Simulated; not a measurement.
# BeSn: the cost of one run

Computed with an electronic-structure code (DFT PBE, scalar-relativistic, plane waves, PAW, unless a step's input says otherwise).

### 1 The structure to begin with

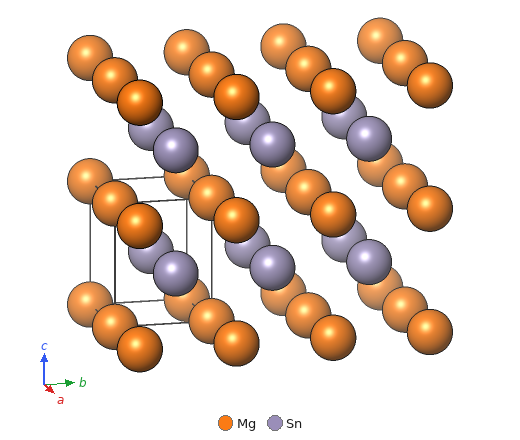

The starting structure, seen slightly off an axis (magnesium orange, tin purple). 2×3×2 cells are drawn. Atoms on the faces are drawn again on the opposite ones.

Coordinates:

```xyz
2
Lattice="3.3320 0.0000 0.0000 0.0000 3.3320 0.0000 0.0000 0.0000 4.2286" Properties=species:S:1:pos:R:3 pbc="T T T"
Mg    0.0000    0.0000    0.0000
Sn    1.6660    1.6660    2.1143
```

The structure comes from the Materials Project (structure only).

### 2 One element swapped, cell strained: Mg → Be, first probe

Against the listed cell: Be takes all sites of Mg, and lengths are scaled by 0.904 as a first guess of the size; strain xx, yy, zz, yz, xz, xy = -0.3, -0.3, -0.3, +0.0, +0.0, +0.0 %.

input.yaml

```yaml
crystal:
  lattice:
    - [3.0009109814, 0.0, 0.0]
    - [0.0, 3.0009109814, 0.0]
    - [0.0, 0.0, 3.8084825456]
  atoms:
    - { symbol: Be, position: [0.0, 0.0, 0.0] }
    - { symbol: Sn, position: [0.5, 0.5, 0.5] }
basis:
  ecutwfc: 420
kpoints:
  mp_grid: { grid: [6, 6, 6] }
hamiltonian:
  xc: pbe
scf:
  occupations: { method: gaussian, width: 0.1 }
output:
  forces: true
  stress: true
  eigenvalues: true
```

What time and memory should one allow on 1 thread of an x86-64 CPU, shared host?

About 1.9 s, with a peak of 0.35 GiB.
